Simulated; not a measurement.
# BGeO (doublet): trial inputs and their diagnosis at a displaced geometry (v1)

4 inputs are run for BGeO (doublet) as typed; the log has to tell whether the result can be used and what must change.

Program: an electronic-structure code, Gaussian basis. Level of theory: the settings change from run to run. These are calculated values, not measurements.

15 further runs of the same task are left out: 7 that didn't finish, 8 set aside as unsound or not needed. Runs told in other sessions of the task aren't counted.

## 1. The geometry

The geometry is a PBE0/def2-TZVP stationary point (not a proven minimum) with its atoms shifted at random (size 0.040 Å). No spin-orbit coupling is included. The filled d shell of Ge may be among the frozen orbitals whatever the setting's name suggests.

3 atoms, charge 0, spin multiplicity 2.

Atoms are counted from 1 here; the program's logs count them from 0.

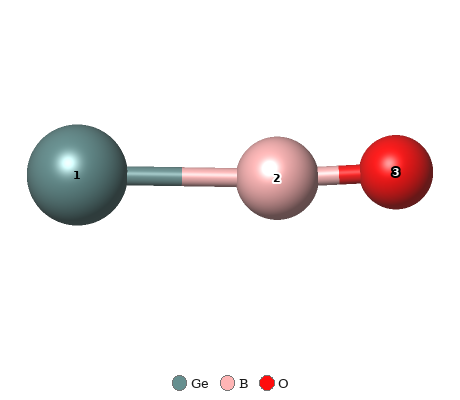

The structure; germanium teal, boron pink, oxygen red; atoms are numbered from 1 in the order of the file.

## 2. Try 1

Contents of in.yaml:

```yaml
crystal:
  periodic: [false, false, false]
  atoms:
    - {symbol: Ge, position_ang: [-0.016266, 0.024849, -0.285213]}
    - {symbol: B, position_ang: [-0.016266, -0.025151, -0.285213]}
    - {symbol: O, position_ang: [0.031698, 0.034159, -1.535027]}
basis:
  gaussian: {orbitals: cc-pVDZ, point_charges: [{charge: 0.50, position_ang: [3.277, -0.427, -0.251]}]}
magnetization: {spin_polarized: true, initial_magnetization: 1}
correlation: {method: mp2, electrons: outside_noble_gas}
output: {forces: true}
```

The run is started by

```sh
> dft run in.yaml --threads 1 --pin off --events-out ev --progress --plain --max-ram 2393MiB
```

The log of the run:

```text
Functional definition: HF
  name "HF"
  cite "Fock, Z. Phys. 61, 126 (1930) doi:10.1007/BF01340294"
  parent pbe
  exchange = exact_x
  correlation = 0
589 factors; integrals over basis functions are off by at most 5.9e-4 eV
mean field evaluation 1: about -27476.4467 eV, gradient 8.3e1 eV
mean field evaluation 2: about -27476.5079 eV, gradient 8.3e1 eV
mean field evaluation 4: about -27484.2981 eV, gradient 9.0e0 eV
mean field evaluation 8: about -27484.5772 eV, gradient 2.1e-1 eV
mean field evaluation 16: about -27484.4253 eV, gradient 1.3e0 eV
a density is far from that of the atoms, so the factors are made again for it
665 factors; integrals over basis functions are off by at most 4.8e-5 eV
mean field evaluation 32: about -27484.5822 eV, gradient 1.2e-6 eV
mean field -27484.58218331 eV, -1010.0397655179 hartree, gradient 1.2e-6 eV, S^2 0.753539; 5 other end points of the search recorded, 0 dependent functions left out
16 core orbitals not correlated, not the lowest: weight in the atoms' cores, before any rotation towards them, 0.227 or more for the frozen orbitals, at most 0.222 for the correlated occupied ones
reference -27484.58218331 eV, -1010.0397655179 hartree; 7, 6 occupied and 32, 33 virtual orbitals, 665 factors
second order -6.37315744 eV of doubles, -0.00000000 eV of singles
the calculation of the forces begins
mean field evaluation 64: about -27484.5822 eV, gradient 1.2e-6 eV
Total energy: -27490.95534075 eV, -1010.2739747338 hartree
Atom 0 at    -0.016266     0.024849    -0.285213 Å, force     2.103188 837850.505154    33.245845 eV/Å
Atom 1 at    -0.016266    -0.025151    -0.285213 Å, force    -4.643306 -837851.832982    22.661862 eV/Å
Atom 2 at     0.031698     0.034159    -1.535027 Å, force     2.508137     1.273171   -55.768413 eV/Å
Dipole moment:    -0.245427    -0.200571     0.687088 e Å
```

It took 8.5 s on 1 thread of Intel Xeon at 2.80GHz, shared host.

Diagnosis: The run converged, which proves nothing about the input. One atom lies on top of another. The shortest distance is 0.05 Å, against 1.25 Å in the geometry of step 1. Its energy belongs to another geometry. To mend it, restore its position.

## 3. Try 2

Contents of in.yaml:

```yaml
crystal:
  periodic: [false, false, false]
  atoms:
    - {symbol: Ge, position_ang: [-0.015433, -0.009008, 1.820240]}
    - {symbol: B, position_ang: [-0.016266, -0.025151, -0.285213]}
    - {symbol: O, position_ang: [0.031698, 0.034159, -1.535027]}
basis:
  gaussian: {orbitals: cc-pVDZ}
magnetization: {spin_polarized: false, initial_magnetization: 1}
correlation: {method: sc_nevpt2, electrons: outside_noble_gas, active_space: {window: {electrons: 3, orbitals: 2}}}
scf: {lower_state_search: off}
frozen_core: true
output: {forces: true}
```

Same command.

The log of the run:

```text
Error: YAML parse error: error: line 12 column 1: unknown field `frozen_core`, expected one of crystal, accuracy, basis, kpoints, hamiltonian, magnetization, projection, total_charge, correlation, batch, efield, external_charges, scf, relax, neb, saddle, md, ramp, phonons, dielectric, real_time, elastic, magnetic_configurations, gw, evaluate, workflow, output, checkpoint, execution
  --> <input>:12:1
   |
10 | correlation: {method: sc_nevpt2, electrons: outside_noble_gas, ac…
11 | scf: {lower_state_search: off}
12 | frozen_core: true
   | ^ unknown field `frozen_core`, expected one of crystal, accuracy, basis, kpoints, hamiltonian, magnetization, projection, total_charge, correlation, batch, efield, external_charges, scf, relax, neb, saddle, md, ramp, phonons, dielectric, real_time, elastic, magnetic_configurations, gw, evaluate, workflow, output, checkpoint, execution
13 | output: {forces: true}
   |
```

Run time: 0.03 s. Hardware: 1 thread of Intel Xeon at 2.80GHz, shared host.

Diagnosis: The run was refused. The input holds a key that the program doesn't read here. To mend it, remove it or spell it as the reference does.

## 4. Try 3

Contents of in.yaml:

```yaml
crystal:
  periodic: [false, false, false]
  atoms:
    - {symbol: Ge, position_ang: [-0.015433, -0.009008, 1.820240]}
    - {symbol: B, position_ang: [-0.016266, -0.025151, -0.285213]}
    - {symbol: O, position_ang: [0.031698, 0.034159, -1.535027]}
basis:
  gaussian: {orbitals: cc-pVDZ, fitting: {mean_field: def2-universal-jkfit}}
magnetization: {spin_polarized: false, initial_magnetization: 1}
correlation: {active_space: {window: {electrons: 3, orbitals: 3}, places: [1, 2]}}
```

The command is unchanged.

The log of the run:

```text
Error: invalid value for `correlation.active_space`: name one of window, places and ras
```

It took 0.03 s on 1 thread of Intel Xeon at 2.80GHz, shared host.

Diagnosis: The run was refused. The active space is defined twice. To mend it, keep one definition.

## 5. Try 4

Contents of in.yaml:

```yaml
crystal:
  periodic: [false, false, false]
  atoms:
    - {symbol: Ge, position_ang: [-0.015433, -0.009008, 1.820240]}
    - {symbol: B, position_ang: [-0.016266, -0.025151, -0.285213]}
    - {symbol: O, position_ang: [0.031698, 0.034159, -1.535027]}
basis:
  gaussian: {orbitals: cc-pVDZ}
magnetization: {spin_polarized: true, initial_magnetization: 9}
hamiltonian: {xc: {name: PBE0}}
correlation: {method: ccsd_t, electrons: outside_noble_gas}
accuracy: high
output: {forces: true}
```

Launched as before.

The log of the run:

```text
Functional definition: PBE0
  name "PBE0"
  cite "Adamo & Barone, J. Chem. Phys. 110, 6158 (1999) doi:10.1063/1.478522"
  cite "Perdew, Burke & Ernzerhof, Phys. Rev. Lett. 77, 3865 (1996) doi:10.1103/PhysRevLett.77.3865"
  parent pbe
  parameter a = 0.25
  parameter kappa = 0.804
  parameter beta = 0.06672455060314922
  exchange = (1 - a)*pbe_x(kappa = kappa, mu = beta*pi^2/3) + a*exact_x
  correlation = pbe_c(beta = beta)
1047 factors; integrals over basis functions are off by at most 4.4e-9 eV
mean field evaluation 1: about -59191.2141 eV, gradient 3.0e1 eV
mean field evaluation 2: about -59191.4088 eV, gradient 3.0e1 eV
mean field evaluation 4: about -59202.2398 eV, gradient 1.7e1 eV
mean field evaluation 8: about -59203.9094 eV, gradient 2.9e-1 eV
mean field evaluation 16: about -59203.9148 eV, gradient 7.1e-4 eV
mean field evaluation 32: about -59197.9580 eV, gradient 1.1e1 eV
mean field evaluation 64: about -59197.4734 eV, gradient 4.8e0 eV
mean field -59203.91482260 eV, -2175.7037398758 hartree, gradient 3.7e-8 eV, S^2 24.753811; 0 other end points of the search recorded, 0 dependent functions left out
16 core orbitals not correlated, not the lowest: weight in the atoms' cores, before any rotation towards them, 0.997 or more for the frozen orbitals, at most 0.002 for the correlated occupied ones
reference -59160.94593392 eV, -2174.1246623421 hartree; 11, 2 occupied and 28, 37 virtual orbitals, 1047 factors
second order -3.99176913 eV of doubles, -0.09993192 eV of singles
cycle   1  -4.60069852 eV  change   -5.1e-1 eV  update   4.3e-2
cycle   2  -4.74524432 eV  change   -1.4e-1 eV  update   1.3e-2
cycle   3  -4.75437646 eV  change   -9.1e-3 eV  update   4.3e-3
cycle   4  -4.75589271 eV  change   -1.5e-3 eV  update   2.0e-3
cycle   5  -4.75651230 eV  change   -6.2e-4 eV  update   7.7e-4
cycle   6  -4.75663835 eV  change   -1.3e-4 eV  update   2.8e-4
cycle   7  -4.75659059 eV  change    4.8e-5 eV  update   1.2e-4
cycle   8  -4.75659259 eV  change   -2.0e-6 eV  update   5.2e-5
cycle   9  -4.75659170 eV  change    8.9e-7 eV  update   2.7e-5
cycle  10  -4.75659154 eV  change    1.6e-7 eV  update   1.5e-5
cycle  11  -4.75659417 eV  change   -2.6e-6 eV  update   1.1e-5
cycle  12  -4.75659482 eV  change   -6.6e-7 eV  update   7.5e-6
cycle  13  -4.75659362 eV  change    1.2e-6 eV  update   4.2e-6
cycle  14  -4.75659190 eV  change    1.7e-6 eV  update   1.7e-6
cycle  15  -4.75659152 eV  change    3.8e-7 eV  update   6.2e-7
cycle  16  -4.75659143 eV  change    8.5e-8 eV  update   2.7e-7
cycle  17  -4.75659137 eV  change    6.6e-8 eV  update   1.1e-7
cycle  18  -4.75659133 eV  change    3.5e-8 eV  update   5.0e-8
cycle  19  -4.75659132 eV  change    1.4e-8 eV  update   2.4e-8
cycle  20  -4.75659132 eV  change   -4.7e-9 eV  update   1.4e-8
cycle  21  -4.75659127 eV  change    5.7e-8 eV  update   4.8e-8
cycle  22  -4.75659124 eV  change    2.4e-8 eV  update   1.4e-8
cycle  23  -4.75659124 eV  change    2.9e-9 eV  update   4.5e-9
cycle  24  -4.75659124 eV  change   1.8e-10 eV  update   2.0e-9
cycle  25  -4.75659124 eV  change  -2.4e-10 eV  update  8.4e-10
perturbative correction -0.06096662 eV, -0.0022404821 hartree
the calculation of the forces begins
Total energy: -59165.76349178 eV, -2174.3017043281 hartree
Atom 0 at    -0.015433    -0.009008     1.820240 Å, force    -0.056268    -0.018000     8.725909 eV/Å
Atom 1 at    -0.016266    -0.025151    -0.285213 Å, force    -0.709934    -0.910824    13.860805 eV/Å
Atom 2 at     0.031698     0.034159    -1.535027 Å, force     0.766202     0.928824   -22.586714 eV/Å
Dipole moment:     0.026110     0.031018    -0.858881 e Å
```

It took 32 s on 1 thread of Intel Xeon at 2.80GHz, shared host; peak memory 0.27 GiB.

What is wrong: The run converged, which proves nothing about the input. Far too many unpaired electrons are asked for. Its energy belongs to the state of multiplicity 10, not to the doublet that was meant. Fix: set initial_magnetization to that of the wanted state.

## 6. How the runs ended

| try | level | ended | cause | time |
| --- | --- | --- | --- | --- |
| 1 | MP2 on UHF/cc-pVDZ | converged | one atom lies on top of another | 8.5 s |
| 2 | NEVPT2(3,2)/cc-pVDZ | refused | the input holds a key that the program doesn't read here | 0.03 s |
| 3 | CASSCF(3,3)/cc-pVDZ | refused | the active space is defined twice | 0.03 s |
| 4 | CCSD(T)/cc-pVDZ | converged | far too many unpaired electrons are asked for | 32 s |

2 converged, 2 refused. The input that converges on a wrong geometry or spin is the dangerous one: no error points at it, so geometry and ⟨S²⟩ have to be checked.
